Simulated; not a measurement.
**GaBO3 (R-3c):As_O, thermodynamic levels from a 80-atom cell**

Charge states of As_O in GaBO3 (R-3c), set against the band edges. Model: a cell of 80 host atoms with 1 O taken out and 1 As put in.

Program: an electronic-structure code. Level of theory: place-levels on PBEsol runs: charge-transition levels and formation energies with image-charge correction and potential alignment at the atomic sites. Results are calculated unless marked as measured.

## 1. Starting point

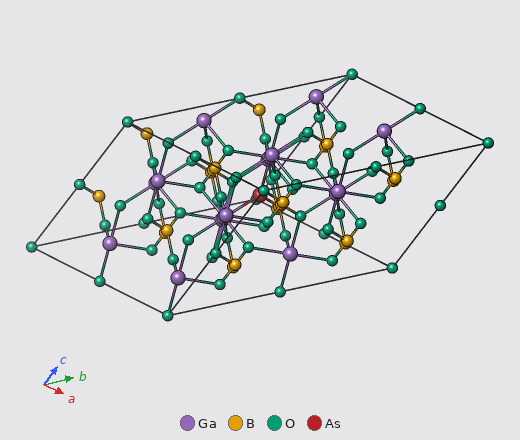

The starting structure, seen slightly off an axis (gallium purple, boron orange, oxygen teal, arsenic red). Bonds to atoms that aren't drawn are left out. Some periodic images of atoms are drawn too.

The cell holds 80 atoms: 16 Ga, 16 B, 47 O and 1 As. Its edges and angles: a = 10.832 Å, b = 10.832 Å, c = 10.832 Å, α = 50.1°, β = 50.1°, γ = 50.1°. It derives from GaBO3 (space group R-3c). Nearest the centre at fractional (0.625, 0.474, 0.276): As46 at 0.00 Å, B63 at 1.38 Å, Ga72 at 1.99 Å, Ga41 at 1.99 Å, O77 at 2.39 Å, O25 at 2.39 Å, O68 at 2.75 Å, O28 at 2.75 Å.

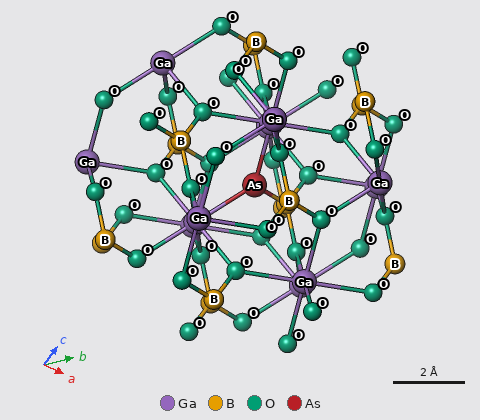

The atoms within 5 Å of the centre.

The host's dielectric constants go in as inputs: (3.90, 3.90, 3.48) for the electrons alone, (10.39, 10.39, 11.08) with the ions, computed on the host (DFPT, PBEsol).

The cell's shortest repeat is 9.2 Å.

## 2. The runs of each charge state

Levels follow from differences of total energies between charge states, each relaxed by itself.

Each atom starts 0.08 Å or so off its site in a random direction: a symmetric start keeps its symmetry, and would miss off-centre moves and Jahn–Teller distortions. Forces are taken at one point at (¼, ¼, ¼). The cell holds 1 electron more than the neutral one, with a uniform background that keeps it neutral on the whole.

One of the inputs; charge, spin and start change from state to state.

The input, qm1.relax/input.yaml:

```yaml
crystal:
  lattice:
    - [4.58490462, 2.64709591, 9.44984534]
    - [-4.58490462, 2.64709591, 9.44984534]
    - [0.0, -5.29419183, 9.44984534]
  atoms:
    - { symbol: Ga, position: [0.25, 0.25, 0.25] }
    - { symbol: Ga, position: [0.0, 0.0, 0.0] }
[... 1 atom line left out ...]
    - { symbol: B, position: [0.375, 0.375, 0.375] }
[... 10 atom lines left out ...]
    - { symbol: O, position: [0.47446154, 0.27553846, 0.625] }
[... 6 atom lines left out ...]
    - { symbol: Ga, position: [0.0, 0.5, 0.0] }
[... 2 atom lines left out ...]
    - { symbol: O, position: [0.47446154, 0.77553846, 0.125] }
[... 1 atom line left out ...]
    - { symbol: O, position: [0.27553846, 0.625, 0.47446154] }
    - { symbol: O, position: [0.375, 0.52553846, 0.22446154] }
[... 12 atom lines left out ...]
    - { symbol: Ga, position: [0.75, 0.25, 0.25] }
[... 2 atom lines left out ...]
    - { symbol: B, position: [0.875, 0.375, 0.375] }
    - { symbol: O, position: [0.97446154, 0.27553846, 0.125] }
    - { symbol: As, position: [0.625, 0.47446154, 0.27553846] }
    - { symbol: O, position: [0.77553846, 0.125, 0.47446154] }
[... 1 atom line left out ...]
    - { symbol: O, position: [0.72446154, 0.375, 0.02553846] }
    - { symbol: O, position: [0.52553846, 0.22446154, 0.375] }
[... 2 atom lines left out ...]
    - { symbol: B, position: [0.625, 0.125, 0.625] }
[... 5 atom lines left out ...]
    - { symbol: O, position: [0.72446154, 0.375, 0.52553846] }
[... 3 atom lines left out ...]
    - { symbol: B, position: [0.625, 0.625, 0.125] }
[... 4 atom lines left out ...]
    - { symbol: O, position: [0.875, 0.52553846, 0.22446154] }
[... 1 atom line left out ...]
    - { symbol: O, position: [0.52553846, 0.72446154, 0.375] }
[... 1 atom line left out ...]
    - { symbol: Ga, position: [0.5, 0.5, 0.5] }
[... 4 atom lines left out ...]
    - { symbol: O, position: [0.77553846, 0.625, 0.97446154] }
[... 2 atom lines left out ...]
    - { symbol: O, position: [0.52553846, 0.72446154, 0.875] }
  host:
    repeats: [2, 2, 2]
    atoms:
      - { symbol: Ga, position: [0.5, 0.5, 0.5] }
      - { symbol: Ga, position: [0.0, 0.0, 0.0] }
      # ... 8 more atoms of the perfect host
total_charge: -1
basis:
  ecutwfc: 420
  xc_grid: 2
hamiltonian:
  xc: pbesol
kpoints:
  mp_grid: { grid: [1, 1, 1], shift: [0.25, 0.25, 0.25] }
scf:
  occupations: { method: fixed }
  max_iter: 100
output:
  forces: true
  charged_corrections:
    epsilon: [3.9, 3.9, 3.48]
    static_epsilon: [10.39, 10.39, 11.08]
    defect_position: [0.625, 0.474446, 0.275554]
relax:
  f_tol: 0.02
  max_steps: 80
  random_displacement: { amplitude: 0.08, seed: 145 }
checkpoint:
  write: "../qm1.relax.run"
  compress: false
  write_wavefunctions: true
  write_every: 100000
```

Command:

```bash
$ dft run input.yaml --threads 4 --pin off --max-ram 6594MiB --backend cpu --events-out ev --progress --plain --runs-dir out
```

The run of this state that the levels use, under PBEsol:

The input, qm1.point/input.yaml:

```yaml
crystal:
  checkpoint: "../qm1.relax.run"
  host: checkpoint
total_charge: -1
basis:
  ecutwfc: 420
  xc_grid: 2
hamiltonian:
  xc: pbesol
kpoints:
  mp_grid: { grid: [1, 1, 1], shift: [0.25, 0.25, 0.25] }
scf:
  occupations: { method: fixed }
  max_iter: 100
output:
  forces: true
  eigenvalues: true
  charged_corrections:
    epsilon: [3.9, 3.9, 3.48]
    static_epsilon: [10.39, 10.39, 11.08]
    defect_position: [0.625, 0.474446, 0.275554]
  eigenstates: { localisation: true }
  populations: true
  band_densities: [{ bands: [v1, v1] }, { bands: [c1, c1] }]
  write_density: true
  write_potential: true
  volumetric_format: npy
  elf: true
checkpoint:
  read: "../qm1.relax.run"
  write: "../qm1.point.run"
  compress: false
  write_wavefunctions: false
  write_every: 100000
```

Relaxations under PBEsol at one point at (¼, ¼, ¼); times on 4 threads of Arm Neoverse V2, shared host:

```tsv
charge	moment (μB)	occupations	outcome	steps	largest displacement against the far atoms (Å)	time
−1	0	fixed	converged	11	0.53	2.4 min
0	1	fixed	converged	8	0.37	3.6 min
```

Single points under PBEsol at one point at (¼, ¼, ¼); times on 4 threads of Arm Neoverse V2, shared host:

```tsv
charge	moment (μB)	occupations	outcome	time
−1	0	fixed	converged	16 s
0	1	fixed	converged	37 s
```

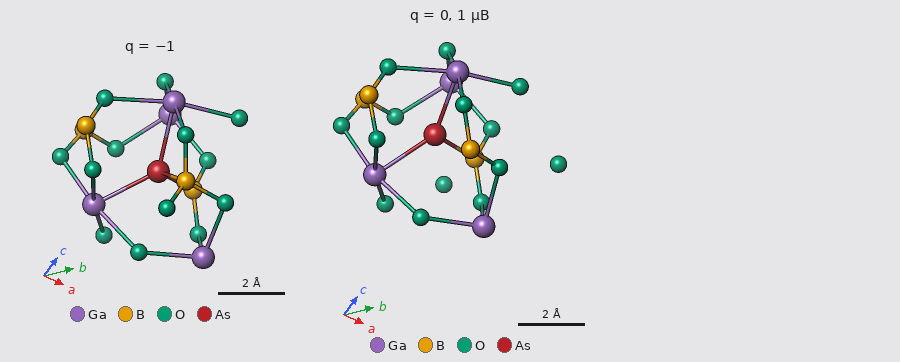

The structures near the centre after relaxation with PBEsol, by charge. Bonds to atoms that aren't drawn are left out.

Distances (Å) from As46 to the nearest atoms after relaxation with PBEsol:

```tsv
charge	moment (μB)	1.	2.	3.	4.	5.	6.
−1	0	B 1.91	B 2.11	Ga 2.20	Ga 2.23	O 2.61	O 2.63
0	1	B 1.87	Ga 2.22	Ga 2.22	O 2.72	O 2.73	O 2.74
```

## 3. Levels against the band edges, PBEsol

A charged cell interacts with its images and the background, and its potential has another zero than the host's. place-levels removes the first by a point-charge model, screened by the static dielectric constant since the ions have relaxed around the charge, and the second by comparing potentials at atoms far from the defect.

The host is a run of the defect-free crystal in the same cutoffs, grids and k-points, so that basis and sampling errors cancel in part in the differences. Chemical potentials are energies per atom of O (O2 molecule) and As (grey arsenic (A7)), run with the same functional and cutoff.

The input, levels.point.yaml:

```yaml
host:
  run: host.point.run
states: [qm1.point.run, q0_M1.point.run]
geometry_from:
  qm1.point.run: qm1.relax.run
  q0_M1.point.run: q0_M1.relax.run
  host.point.run: host.relax.run
chemical_potentials:
  O:
    energy: -558.282649
    dataset: "<sha256 of the dataset>"
  As:
    energy: -4813.023712
    dataset: <sha256 of the dataset>
```

Command:

```bash
$ dft place-levels levels.point.yaml -- --threads 4 --pin off --max-ram 6594MiB
```

Numbers of over 12 decimals in the logs are rounded to 6 here.

The program printed:

```text
[... repeated set-up lines and file paths are left out, and long positions are rounded to six places ...]
(0/-1) 2.973 eV above the valence edge, 1.183 eV under the conduction edge
formation energy of charge 0: +8.890 eV with the Fermi level at the valence edge
formation energy of charge -1: +11.863 eV with the Fermi level at the valence edge
  edges by pbesol of host.levels_from (<dir>), its mesh sampled to repeats of 9.17 Å (the valence edge +0.044 eV and the conduction edge -0.056 eV from those of the host's own run), gap 4.155 eV; the host is sampled to repeats of 9.17 Å
  the defect's cells are sampled to repeats of 9.17 Å, like sampling
  charge 0: +0.000 eV for its dipole among its images, +0.000 omitted
  charge -1: -93541.9476 eV with its correction of -0.090 eV, at epsilon [10.39, 10.39, 11.08], aligned at sites: +0.3098 eV, mean over 35 atomic sites at or beyond 4.58 Å from the defect at [0.6250, 0.4744, 0.2756], with +0.000000 for the charge's moments [...]
  of states[1] (q0_M1.point.run): stability_check_not_made
  of states[0] (qm1.point.run): how wide its charge is, is not read beside other atoms or cores, and a band state would take no correction. [...]
Finding the band edges on the unit cell
scf.lower_state_search is light: the run mostly follows only what its SCF or, in some runs, a test of equal spin channels shows. [...]
Engine: dft, aarch64-unknown-linux-gnu
Pseudopotentials: kind: paw
Pseudopotential: Ga, paw, valence charge 13, recommended cutoff 420 eV (normal), Ga.paw, content sha256 <sha256 of the dataset>
Pseudopotential: B, paw, valence charge 3, recommended cutoff 420 eV (normal), B.paw, content sha256 <sha256 of the dataset>
Pseudopotential: O, paw, valence charge 6, recommended cutoff 420 eV (normal), O.paw, content sha256 <sha256 of the dataset>
Functional definition: PBEsol
  name "PBEsol"
  cite "Perdew et al., Phys. Rev. Lett. 100, 136406 (2008) doi:10.1103/PhysRevLett.100.136406"
  cite "Perdew, Burke & Ernzerhof, Phys. Rev. Lett. 77, 3865 (1996) doi:10.1103/PhysRevLett.77.3865"
  parent pbesol
  exchange = pbesol_x
  correlation = pbesol_c
Crystal: 10 atoms, lattice volume = 86.017 Å³
Basis set: ecut = 420 eV, 1659 PW (Γ), exchange–correlation on 80×80×80 points (8 copies of the dense FFT grid, shifted against one another)
Bands: 44, of which v1, the nominal top of the filled ones, is band 34 counted from 1 (33 counted from 0)
Symmetry: 12 space group operations
Space group: R-3c (ITA 167), of the structure as read, at distance tolerance 4.4e-5 Å
k-points: 4 of 8
Non-local potential: Ga, projectors of the file, l = 0: 2, l = 1: 2, l = 2: 3, l = 3: 1
Non-local potential: B, projectors of the file, l = 0: 2, l = 1: 2, l = 2: 1
Non-local potential: O, projectors of the file, l = 0: 2, l = 1: 2, l = 2: 1
PAW form: soft (Blöchl's): semilocal exchange-correlation on the pseudo side does not see the compensation charge
PAW frozen core: Ga, regenerated for the run's functional, and the local potential with it (the file was generated under x = pbe(κ = 0.804, μ = 0.219515), c = pbe(β = 0.066725))
PAW frozen core: B, regenerated for the run's functional, and the local potential with it (the file was generated under x = pbe(κ = 0.804, μ = 0.219515), c = pbe(β = 0.066725))
PAW frozen core: O, regenerated for the run's functional, and the local potential with it (the file was generated under x = pbe(κ = 0.804, μ = 0.219515), c = pbe(β = 0.066725))
PAW one-centre angular grid: Ga, 590 points (default); XC on 64 Gauss nodes
PAW one-centre angular grid: B, 110 points (default); XC on 64 Gauss nodes
PAW one-centre angular grid: O, 110 points (default); XC on 64 Gauss nodes
Initial density: superposition of atomic densities (neutral atoms: chi_scale 0, normalization atom), corrected by the library's trained network
Initial wavefunctions: pseudopotential atomic-orbital guess
Functional: x = pbesol(κ = 0.804, μ = 0.123457), c = pbesol(β = 0.046)
SCF iter   1: F=—  HF=-11163.377461 eV  |F-HF|=—  |Δ(HF+E_count)|=         —  Δρ=1.48e-2  dr2=1.37e-1  ethr=1.77e-3  ⟨swp⟩=4.8  Hψ=586  notcnv=0  defer=32
all-band conjugate gradients solve this SCF's bands
preconditioner: auto → Resta (q_TF=auto, 2.623 Å⁻¹)  ε∞=4.3  [insulator: Δε(μ)=4.132 eV  Ē_g=18.160 eV  n_scr=20 (ndim 8)  ℏωp=33.0 eV  f_vac=0.000  ε∞_Penn≈4.3]
SCF iter   2: F=—  HF=-11163.337135 eV  |F-HF|=—  |Δ(HF+E_count)|=   4.03e-2  Δρ=2.23e-3  dr2=3.60e-3  ethr=2.01e-4  ⟨swp⟩=2.2  Hψ=298  notcnv=0  defer=32
SCF iter   3: F=—  HF=-11163.336875 eV  |F-HF|=—  |Δ(HF+E_count)|=   2.61e-4  Δρ=1.10e-3  dr2=8.66e-4  ethr=5.30e-6  ⟨swp⟩=2.8  Hψ=276  notcnv=0  defer=32
SCF iter   4: F=—  HF=-11163.336949 eV  |F-HF|=—  |Δ(HF+E_count)|=   7.41e-5  Δρ=2.90e-4  dr2=4.53e-5  ethr=1.27e-6  ⟨swp⟩=2.5  Hψ=279  notcnv=0  defer=32
SCF iter   5: F=—  HF=-11163.336918 eV  |F-HF|=—  |Δ(HF+E_count)|=   3.07e-5  Δρ=1.15e-4  dr2=6.63e-6  ethr=6.66e-8  ⟨swp⟩=2.0  Hψ=260  notcnv=0  defer=20
SCF iter   6: F=—  HF=-11163.336923 eV  |F-HF|=—  |Δ(HF+E_count)|=   4.92e-6  Δρ=1.57e-5  dr2=1.96e-7  ethr=9.75e-9  ⟨swp⟩=2.0  Hψ=249  notcnv=0  defer=20
SCF iter   7: F=-11163.336923 eV  HF=-11163.336923 eV  |F-HF|=3.02e-10  |Δ(HF+E_count)|=   1.35e-7  Δρ=2.66e-6  dr2=5.01e-9  ethr=1.47e-10  ⟨swp⟩=9.8  Hψ=638  notcnv=0
SCF 1 converged in 7 iterations: F = -11163.336923 eV  dr2 = 5.01e-9
  greatest PAW one-centre occupation: 0.998 electrons in one spin orbital (limit 2), on the Ga atom at site 0 (counted from 0), in its partial waves of l = 2
NSCF: frozen V_eff on 32 k-points
NSCF: frozen V_eff on 32 k-points
[...]
SCF converged after 7 iterations
Free energy (F): -11163.336923 eV
Harris-Foulkes:  -11163.336923 eV  (|F-HF|=3.02e-10)
Internal energy: -11163.336923 eV  (E = F + TS)
E sigma→0 (E₀):  -11163.336923 eV
Fermi energy:    7.582255 eV
--- Per-component energies (eV) ---
  E_band       = -70.952106
  E_kinetic    = 1388.556775
  E_local      = -5529.824826  (includes V_loc(G=0)·N_el)
  E_nonlocal   = 1186.600693
  E_hartree    = 2358.631529
  E_xc         = -632.618752
  E_vxc        = -747.358157  (∫ρ·V_xc dr)
  E_paw        = -4991.236943  (= ΣΔE_a)
  E_vpaw       = -1086.203553  (= ΣTr[D̂ρ^β])
  E_aug_tail   = 0.014868  (compensation charges beyond the density's cutoff)
  E_ewald      = -4945.427372
  E_core_change = 1.967105  (= ΣΔE_core)
  E_smearing   = -0.000000  (= −TS)
  E_closure    = 0.000000  (closes the sum)
  Σ components = -11163.336923   (vs F -11163.336923, Δ=0.00e0)
  [band-id]    e_kinetic+e_local+e_nonlocal+2·e_hartree+e_vxc+e_vpaw+e_augmentation_tail = -70.951141   (vs E_band -70.952106, Δ=9.65e-4)
--- Band table (eV) ---
  k-point 0: bands = ["-12.3048", "-10.9629", "-9.9843", "-9.9843", [... 36 left out ...] "18.4862", "18.6849", "20.2744", "20.2744"]
  k-point 1: bands = ["-11.3839", "-11.2713", "-10.2825", "-10.0418", [... 36 left out ...] "18.7062", "19.4185", "19.9762", "20.0599"]
  [... further k-points left out ...]
  band table: 44 of 44 bands, residual norms ≤ 1.0e-3 eV; checked for missing levels (by up to 5 random probe vectors, on a GPU possibly others besides, in at most 1 round, or by a solve in the whole basis): settled at every k-point
Analysis tables were printed to stdout; those that stand in <dir> are files there too
```

Wall time 6 s (4 threads of Arm Neoverse V2, shared host).

In the SCF lines HF is the Harris–Foulkes energy and dr2 the Hartree energy of the density residual, in eV; the loop may stop once dr2 is under the threshold and the program's other checks hold. Hψ counts applications of the Hamiltonian.

Under PBEsol the gap is 4.16 eV, (0/−1) 2.97 eV.

Levels between the charges placed, in eV above the valence top:

```tsv
	gap (eV)	(0/−1)
PBEsol	4.16	2.97
```

Corrections by state:

```tsv
charge	moment (μB)	image terms and alignment (eV)	band filling (eV)	ε used	over the lowest of its charge, as the program ranks them, band filling apart (eV)
0	1.0	0.000	-	-	0.000
−1	0.0	-0.090	-	principal values (10.39, 10.39, 11.08)	0.000
```

From the program's caveats on the states, each cut to its opening words:

- charge 0 (1 μB): flagged: stability check not made
- charge −1: how wide its charge is, is not read beside other atoms or cores, and a band state would take no correction
- charge −1: its displacements don't fall off away from the defect: farther atoms stand 0.054 Å off the host's places

Chemical potentials of the elements' reference phases, run alike. Formation energies (elemental references), with the Fermi level at the valence top and at the conduction bottom (gap 4.16 eV):

```tsv
charge	at valence top (eV)	at conduction bottom (eV)	correction included (eV)
0	8.89	8.89	0.00
−1	11.86	7.71	-0.09
```

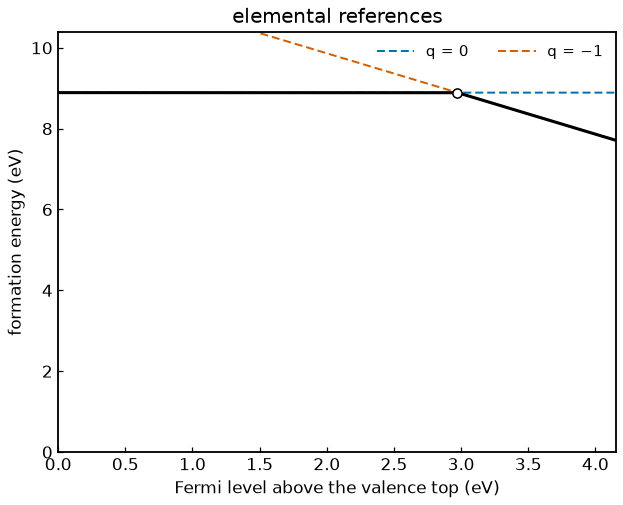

Formation energy against Fermi level; the thick line follows the lowest charge state and circles mark the transition levels.

## 4. Levels against the band edges, LDA

LDA on the same structure is run to see how far the result rests on the functional, though not on the errors that semilocal functionals share.

qm1.lda/input.yaml, as its differences from qm1.point/input.yaml of step 2:

```diff
@@ -8,3 +8,3 @@
 hamiltonian:
-  xc: pbesol
+  xc: lda
 kpoints:
@@ -12,3 +12,3 @@
 scf:
-  occupations: { method: fixed }
+  occupations: { method: fermi_dirac, width: 0.01 }
   max_iter: 100
@@ -27,6 +27,4 @@
   volumetric_format: npy
-  elf: true
 checkpoint:
-  read: "../qm1.relax.run"
-  write: "../qm1.point.run"
+  write: "../qm1.lda.run"
   compress: false
```

Elapsed: 27 s, on 4 threads; peak memory 1.6 GiB.

The input, levels.lda.yaml:

```yaml
host:
  run: host.lda.run
states: [qm1.lda.run, q0_M1.lda.run]
geometry_from:
  qm1.lda.run: qm1.relax.run
  q0_M1.lda.run: q0_M1.relax.run
  host.lda.run: host.relax.run
chemical_potentials:
  O:
    energy: -552.351713
    dataset: "<sha256 of the dataset>"
  As:
    energy: -4773.673009
    dataset: <sha256 of the dataset>
```

Command:

```bash
$ dft place-levels levels.lda.yaml -- --threads 4 --pin off --max-ram 6594MiB
```

The program printed:

```text
(0/-1) 2.966 eV above the valence edge, 1.183 eV under the conduction edge
formation energy of charge 0: +8.825 eV with the Fermi level at the valence edge
formation energy of charge -1: +11.791 eV with the Fermi level at the valence edge
  edges by lda of host.levels_from (<dir>), its mesh sampled to repeats of 9.17 Å (the valence edge +0.044 eV and the conduction edge -0.039 eV from those of the host's own run), gap 4.149 eV; the host is sampled to repeats of 9.17 Å
[... the lines on each state left out ...]
```

Run time: 5.5 s. Hardware: 4 threads.

Under LDA the gap is 4.15 eV, (0/−1) 2.97 eV; the stage before (PBEsol) gave a gap of 4.16 eV and levels within 0.01 eV of these.

## 5. Another choice

In this try the input is made faulty on purpose, to show what that does.

Another version of the file is tried.

levels.try1.yaml is levels.point.yaml with these lines changed:

```diff
+defect_position:
+  qm1.point.run: [0.125, 0.9744, 0.7756]
```

Command:

```bash
$ dft place-levels levels.try1.yaml -- --threads 4 --pin off --max-ram 6594MiB
```

The program printed:

```text
Error: states: the alignment at the far atoms does not stand for every charged run (states[0] (qm1.point.run): no potential alignment: what the cell's atoms and the host's sites leave over but for strayed atoms and the sites that these left (strays included: [...]
```

Elapsed: 0.13 s, on 4 threads of Arm Neoverse V2, shared host.

The change: the charge placed away from the defect.

The command refused this file.

## 6. Cost and result

Levels between neighbouring charges, in eV above each run's own valence top:

```tsv
	gap (eV)	(0/−1)	CPU time a state at this stage (restarts are quicker than cold starts)
PBEsol, (¼, ¼, ¼)	4.16	2.97	1.7 min
LDA on PBEsol structures, (¼, ¼, ¼)	4.15	2.97	3 min
```

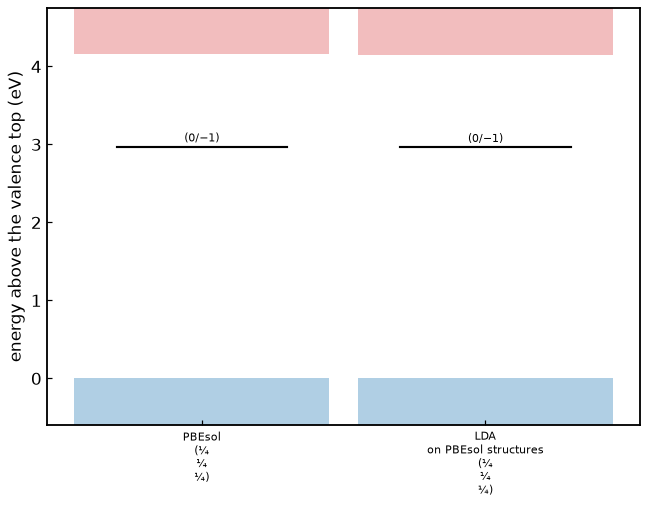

Levels between stable charges at each rung, each against its own band edges (shaded).

## 7. Outcome

| Property | Result |
| --- | --- |
| gap of the host | 4.16 eV (PBEsol) |
| level (0/minus 1) | 2.97 eV above the valence top |
| lowest of the charges placed, just above the valence top (0.02 eV) | 0 |
| lowest of the charges placed, just below the conduction bottom (0.02 eV) | −1 |
| lowest formation energy at mid-gap of the charges run, elemental references | 8.89 eV |

What this shows: Of the charges placed (−1 and 0), the lowest changes at 2.97 eV (0/−1) above the valence top, in a gap of 4.16 eV. Charges above 0 and below −1 were not placed, so these runs say nothing of levels that involve them. States placed: 0 at 1 μB; −1 at 0 μB. Other spin states or structures, where not listed, weren't placed. As is taken at its element; compounds, which aren't counted here, bound the chemical potentials and would shift these formation energies. What this leaves open: one k-point off the zone centre stands for the whole zone; PBEsol makes the gap too small and tends to spread out bound carriers; where a gas molecule sets a chemical potential or the host's formation energy, its binding is uncorrected.

[Logs are printed without paths, hosts, clocks, repeated set-up lines and the standing remarks that a program may print on its own settings, such as how far it seeks lower states.]

[Hosts, paths, dates, database ids (printed as entryN), source tags and the programs' standing remarks are cut or masked in the printed files.]

[Where a table of states has a column of steps, it counts the stored structures, which are thinned; the runs took as many ionic steps or more.]

[A defect's name tells the site on which it was built; relaxed atoms can leave that site.]

[For some hosts the program warned that the k-mesh of the response run may be too coarse for force constants and the static dielectric constant; such warnings are not shown here.]
